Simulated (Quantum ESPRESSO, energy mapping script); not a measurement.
# MnPd: J from the energies of magnetic orders, part 2 of 2

How strongly do the moments of MnPd couple under PBE, QE, GBRV? The plan is to run several orders and fit a Heisenberg model.

PBE; plane waves, collinear spin, no spin–orbit coupling.

So far. Step 6 (Run 5 (parallel; cell C, 4 atoms)): The run ends ferromagnetic. For each magnetic atom its energy differs from the parallel run of the first cell by 1.00 meV, an error that one common reference would have brought in. Step 7 (Run 6 (compensated +−; cell C, 4 atoms)): The run ends antiferromagnetic, 126.86 meV a magnetic atom below the parallel order of its cell (energies taken at zero occupation width, not the printed F).

### Step 8. Parallel start in cell D (4 atoms)

Level of this step: PBE, GBRV potentials (Quantum ESPRESSO).

The parallel order again, as the reference for this cell.

This run holds the same structure in another cell (a 2.877 → 3.585 Å, b 3.585 → 4.069 Å, c 5.754 → 4.069 Å).

Contents of pw.in:

```
&control
  calculation = 'scf'
  prefix = 'pw'
  outdir = './tmp/'
  pseudo_dir = './pseudo/'
  verbosity = 'low'
/
&system
  ibrav = 0
  nat = 4
  ntyp = 2
  ecutwfc = 45
  ecutrho = 360
  nbnd = 52
  occupations = 'smearing'
  smearing = 'fd'
  degauss = 0.00734986
  nspin = 2
  starting_magnetization(1) = 0.2333
/
&electrons
  conv_thr = 1.0e-08
  electron_maxstep = 120
  mixing_beta = 0.3
  mixing_mode = 'plain'
/
ATOMIC_SPECIES
  Mn 54.9380 Mn.upf
  Pd 106.4200 Pd.upf
CELL_PARAMETERS angstrom
  0.00000000 0.00000000 -3.58500000
  2.87700000 2.87700000 0.00000000
  2.87700000 -2.87700000 0.00000000
ATOMIC_POSITIONS crystal
  Mn 0.00000000 0.00000000 0.00000000
  Mn 0.00000000 0.50000000 0.50000000
  Pd 0.50000000 0.50000000 0.00000000
  Pd 0.50000000 0.00000000 0.50000000
K_POINTS automatic
  9 8 8 0 0 0
```

Started as:

```console
$ OMP_NUM_THREADS=1 mpirun -n 8 pw.x -nk 8 -in pw.in > pw.out
```

Log:

```text
[banner, memory and clock lines left out]
Program PWSCF v.7.5 starts
[...]
unit-cell volume          =     400.4935 (a.u.)^3
     number of atoms/cell      =            4
[...]
number of electrons       =        62.00
     number of Kohn-Sham states=           52
     kinetic-energy cutoff     =      45.0000  Ry
     charge density cutoff     =     360.0000  Ry
[...]
internal energy E=F+TS    =    -819.87280200 Ry
     The total energy is F=E-TS. E is the sum of the following terms:
     one-electron contribution =    -292.25685231 Ry
     hartree contribution      =     186.55231184 Ry
     xc contribution           =    -116.14349132 Ry
     ewald contribution        =    -598.02477022 Ry
     total magnetization       =     8.74 Bohr mag/cell
     absolute magnetization    =     8.93 Bohr mag/cell
     convergence has been achieved in  13 iterations
[key lines of the parts left out:]
!    total energy              =    -819.87744962 Ry
the Fermi energy is    16.8680 ev
```

The job ended after 43 s (8 MPI ranks of Arm Neoverse V1, shared host; peak memory 0.98 GiB; 5.7 min of CPU time).

The run ends ferromagnetic. For each magnetic atom its energy differs from the parallel run of the first cell by -0.38 meV, an error that one common reference would have brought in.

### Step 9. Order 8: compensated +−, cell D of 4 atoms

This order reverses 4 of the 4 neighbours at 2.88 Å, 0 of the 2 neighbours at 3.58 Å and 0 of the 4 neighbours at 4.07 Å, counted for an average magnetic atom.

pw.in, as its differences from that of step 8:

```diff
@@ -10,6 +10,6 @@
   nat = 4
-  ntyp = 2
+  ntyp = 3
   ecutwfc = 45
   ecutrho = 360
-  nbnd = 52
+  nbnd = 49
   occupations = 'smearing'
@@ -19,2 +19,3 @@
   starting_magnetization(1) = 0.2333
+  starting_magnetization(2) = -0.2333
 /
@@ -27,3 +28,4 @@
 ATOMIC_SPECIES
-  Mn 54.9380 Mn.upf
+  Mn1 54.9380 Mn.upf
+  Mn2 54.9380 Mn.upf
   Pd 106.4200 Pd.upf
@@ -34,4 +36,4 @@
 ATOMIC_POSITIONS crystal
-  Mn 0.00000000 0.00000000 0.00000000
-  Mn 0.00000000 0.50000000 0.50000000
+  Mn1 0.00000000 0.00000000 0.00000000
+  Mn2 0.00000000 0.50000000 0.50000000
   Pd 0.50000000 0.50000000 0.00000000
```

Log:

```text
[banner, memory and clock lines left out]
Program PWSCF v.7.5 starts
[...]
unit-cell volume          =     400.4935 (a.u.)^3
     number of atoms/cell      =            4
[...]
number of electrons       =        62.00
     number of Kohn-Sham states=           49
     kinetic-energy cutoff     =      45.0000  Ry
     charge density cutoff     =     360.0000  Ry
[...]
internal energy E=F+TS    =    -819.91361356 Ry
     The total energy is F=E-TS. E is the sum of the following terms:
     one-electron contribution =    -291.89672240 Ry
     hartree contribution      =     186.05285083 Ry
     xc contribution           =    -116.04497177 Ry
     ewald contribution        =    -598.02477022 Ry
     total magnetization       =     0.00 Bohr mag/cell
     absolute magnetization    =     8.23 Bohr mag/cell
     convergence has been achieved in  14 iterations
[key lines of the parts left out:]
!    total energy              =    -819.91641512 Ry
the Fermi energy is    17.2846 ev
```

Wall time 44 s (8 MPI ranks); peak memory 0.99 GiB; 5.9 min of CPU time.

The run ends antiferromagnetic, 271.36 meV a magnetic atom below the parallel order of its cell (energies taken at zero occupation width, not the printed F).

### Step 10. Parallel start in cell E (4 atoms)

A new cell needs its own zero of energy.

This run holds the same structure in another cell (a 3.585 → 2.877 Å, b 4.069 → 4.597 Å, c 4.069 → 4.597 Å, α 90.0 → 102.5°).

Contents of pw.in:

```
&control
  calculation = 'scf'
  prefix = 'pw'
  outdir = './tmp/'
  pseudo_dir = './pseudo/'
  verbosity = 'low'
/
&system
  ibrav = 0
  nat = 4
  ntyp = 2
  ecutwfc = 45
  ecutrho = 360
  nbnd = 52
  occupations = 'smearing'
  smearing = 'fd'
  degauss = 0.00734986
  nspin = 2
  starting_magnetization(1) = 0.2333
/
&electrons
  conv_thr = 1.0e-08
  electron_maxstep = 120
  mixing_beta = 0.3
  mixing_mode = 'plain'
/
ATOMIC_SPECIES
  Mn 54.9380 Mn.upf
  Pd 106.4200 Pd.upf
CELL_PARAMETERS angstrom
  -2.87700000 0.00000000 0.00000000
  0.00000000 2.87700000 3.58500000
  0.00000000 2.87700000 -3.58500000
ATOMIC_POSITIONS crystal
  Mn 0.00000000 0.00000000 0.00000000
  Mn 0.00000000 0.50000000 0.50000000
  Pd 0.50000000 0.50000000 0.00000000
  Pd 0.50000000 0.00000000 0.50000000
K_POINTS automatic
  11 8 8 0 0 0
```

Log:

```text
[banner, memory and clock lines left out]
Program PWSCF v.7.5 starts
[...]
unit-cell volume          =     400.4935 (a.u.)^3
     number of atoms/cell      =            4
[...]
number of electrons       =        62.00
     number of Kohn-Sham states=           52
     kinetic-energy cutoff     =      45.0000  Ry
     charge density cutoff     =     360.0000  Ry
[...]
internal energy E=F+TS    =    -819.87284529 Ry
     The total energy is F=E-TS. E is the sum of the following terms:
     one-electron contribution =    -292.25291343 Ry
     hartree contribution      =     186.54542133 Ry
     xc contribution           =    -116.14058297 Ry
     ewald contribution        =    -598.02477022 Ry
     total magnetization       =     8.71 Bohr mag/cell
     absolute magnetization    =     8.91 Bohr mag/cell
     convergence has been achieved in  13 iterations
[key lines of the parts left out:]
!    total energy              =    -819.87737805 Ry
the Fermi energy is    16.8709 ev
```

Run time: 72 s. Hardware: 8 MPI ranks; peak memory 1.1 GiB; 9.6 min of CPU time.

The run ends ferromagnetic. For each magnetic atom its energy differs from the parallel run of the first cell by -0.29 meV, an error that one common reference would have brought in.

### Step 11. Compensated +− start in cell E (4 atoms)

This order reverses 2 of the 4 neighbours at 2.88 Å, 2 of the 2 neighbours at 3.58 Å and 4 of the 4 neighbours at 4.07 Å, counted for an average magnetic atom.

pw.in, as its differences from that of step 10:

```diff
@@ -10,6 +10,6 @@
   nat = 4
-  ntyp = 2
+  ntyp = 3
   ecutwfc = 45
   ecutrho = 360
-  nbnd = 52
+  nbnd = 49
   occupations = 'smearing'
@@ -19,2 +19,3 @@
   starting_magnetization(1) = 0.2333
+  starting_magnetization(2) = -0.2333
 /
@@ -27,3 +28,4 @@
 ATOMIC_SPECIES
-  Mn 54.9380 Mn.upf
+  Mn1 54.9380 Mn.upf
+  Mn2 54.9380 Mn.upf
   Pd 106.4200 Pd.upf
@@ -34,4 +36,4 @@
 ATOMIC_POSITIONS crystal
-  Mn 0.00000000 0.00000000 0.00000000
-  Mn 0.00000000 0.50000000 0.50000000
+  Mn1 0.00000000 0.00000000 0.00000000
+  Mn2 0.00000000 0.50000000 0.50000000
   Pd 0.50000000 0.50000000 0.00000000
```

Log:

```text
[banner, memory and clock lines left out]
Program PWSCF v.7.5 starts
[...]
unit-cell volume          =     400.4935 (a.u.)^3
     number of atoms/cell      =            4
[...]
number of electrons       =        62.00
     number of Kohn-Sham states=           49
     kinetic-energy cutoff     =      45.0000  Ry
     charge density cutoff     =     360.0000  Ry
[...]
internal energy E=F+TS    =    -819.87325156 Ry
     The total energy is F=E-TS. E is the sum of the following terms:
     one-electron contribution =    -292.08383793 Ry
     hartree contribution      =     186.32749567 Ry
     xc contribution           =    -116.09213908 Ry
     ewald contribution        =    -598.02477022 Ry
     total magnetization       =     0.00 Bohr mag/cell
     absolute magnetization    =     8.29 Bohr mag/cell
     convergence has been achieved in  13 iterations
[key lines of the parts left out:]
!    total energy              =    -819.87978135 Ry
the Fermi energy is    16.9969 ev
```

Run time: 71 s. Hardware: 8 MPI ranks; peak memory 1.1 GiB.

The run ends antiferromagnetic, 9.56 meV a magnetic atom below the parallel order of its cell (energies taken at zero occupation width, not the printed F).

### Step 12. The fit

Each energy difference is a sum of couplings weighted by the pairs that the order reverses. A few near shells are fitted to the differences by least squares. Energies are those extrapolated to zero occupation width, not the free energies F.

The orders side by side; each is measured from the parallel order in the same cell and on the same mesh:

```tsv
order	atoms	energy (meV a magnetic atom)	moments (μB)	moments kept as typed	opposed neighbours at 2.88, 3.58, 4.07 Å
parallel in cell A	4	0.00	3.89	yes	0, 0, 0
compensated +− in cell A	4	-176.38	3.84	yes	4, 2, 0
parallel in cell B	4	0.00	3.91	yes	0, 0, 0
compensated +− in cell B	4	19.09	3.90	yes	0, 2, 0
parallel in cell C	4	0.00	3.90	yes	0, 0, 0
compensated +− in cell C	4	-126.86	3.85	yes	2, 0, 4
parallel in cell D	4	0.00	3.90	yes	0, 0, 0
compensated +− in cell D	4	-271.36	3.85	yes	4, 0, 0
parallel in cell E	4	0.00	3.90	yes	0, 0, 0
compensated +− in cell E	4	-9.56	3.87	yes	2, 2, 4
```

The Heisenberg fit (each pair counts twice, positive J is ferromagnetic):

```tsv
pair	distance (Å)	neighbours	J (meV)
Mn–Mn	2.88	4	-29.9
Mn–Mn	3.58	2	18.4
Mn–Mn	4.07	4	4.53
Mn–Mn	4.60	8	-2.71
```

These orders cannot tell some unfitted shells from fitted ones: the value at 2.88 Å holds J(2.88) + 2 J(6.43), the value at 3.58 Å holds J(3.58) + 4 J(6.78) and the value at 4.60 Å holds J(4.60) + 2 J(7.36); other unfitted shells add to the values wholly or in part.

Adding the shell at 5.42 Å gives -29, 22, 4.9, -2.4 and -1.9 meV and a mean-field temperature of 1421 K, an exact solve that tests nothing.

In mean field these couplings order at 1516 K, at q = (0.50, 0.50, 0.00) in fractions of the conventional cell's reciprocal vectors, and give a Curie–Weiss temperature of -668 K.

### Step 13. Monte Carlo

Mean field ignores fluctuations and overstates the ordering temperature, so the model is also sampled. The heat capacity peaks where order sets in.

Classical unit spins with these couplings on 8×8×8 copies of a cell that holds the lowest order (1024 spins), heat-bath sweeps, cooled from random directions, 883 sweeps to settle and 2649 measured at each temperature, averaged over 8 runs.

```tsv
T (K)	order along the lowest pattern	net moment	heat capacity (k_B a spin)
182	0.95	0.01	1.06
311	0.90	0.01	1.09
505	0.84	0.01	1.19
634	0.78	0.01	1.29
763	0.72	0.02	1.35
957	0.59	0.02	1.77
1086	0.46	0.02	2.14
1216	0.21	0.02	1.51
1345	0.11	0.02	0.63
1539	0.07	0.02	0.36
1668	0.06	0.02	0.26
```

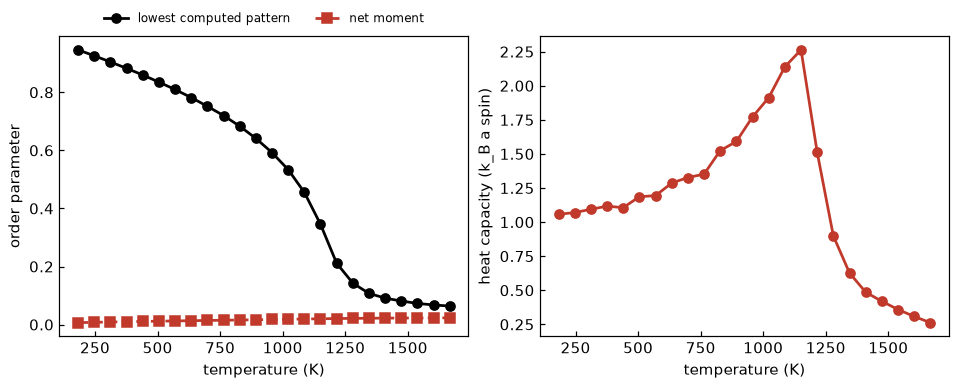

Order parameter and heat capacity against temperature.

The smoothed heat capacity peaks at 1101 K.

### Step 14. Outcome

```
lowest order tried                                              : compensated +− in cell D
largest fitted value (a combination of shells), Mn–Mn at 2.88 Å : -29.9 meV
ordering temperature, mean field                                : 1516 K
heat-capacity peak, Monte Carlo                                 : 1101 K
```

What this shows: Of the orders tried, MnPd prefers the order “compensated +− in cell D” under PBE, QE, GBRV, with 4 of 4 neighbours at 2.88 Å, 0 of 2 neighbours at 3.58 Å and 0 of 4 neighbours at 4.07 Å opposed, and the heat capacity of the fitted model peaks near 1101 K (Monte Carlo, classical spins). The largest fitted value is -30 meV, at 2.88 Å. It is a combination of shells that these orders cannot split, so neither its size nor its sign can be laid on that pair alone. The orders also reverse pairs at 5.42 Å, which are not fitted, so the fitted values hold their part too. No fitted order reverses the pairs at 5.75 Å, so their coupling is unknown and is set to zero in the model. With 5 differences for 4 couplings the fit misses by 22 meV at most, which is not small: farther shells, terms beyond the Heisenberg form or the mesh can cause that. In the fitted orders moments change by up to 1.4 % against the parallel run of the same cell, so their size stays put. Every order is gapless on its mesh at this level. In a metal exchange reaches farther, and a short model of fixed moments is less apt. Monte Carlo puts the peak at 0.73 of the mean-field temperature, since mean field leaves out fluctuations. In tests on simple cubic and body-centred models such peaks lay 5 to 6 % under the bulk value.

Computed beside measured:

```
                             quantity  measured  PBE, QE, GBRV, Monte Carlo
ordering temperature (spin model) (K)       780              1101 (+41.1 %)
```

Measured values from arxiv:2003.11569 (2020).

How well it matches: The ordering temperature is off by +41.1 %: a clear miss. No cell relaxation is part of this session.

[Logs and program files are shortened in this print: banners, set-up blocks, solver, clock and traceback lines can be left out without a mark of their own.]

[Logs are printed without paths, hosts, clocks, repeated set-up lines and the standing remarks that a program may print on its own settings, such as how far it seeks lower states.]

[Hosts, paths, dates, database ids (printed as entryN), source tags and the programs' standing remarks are cut or masked in the printed files.]

[Where a cell is said to come from a database of computed structures, the database is the Materials Project.]
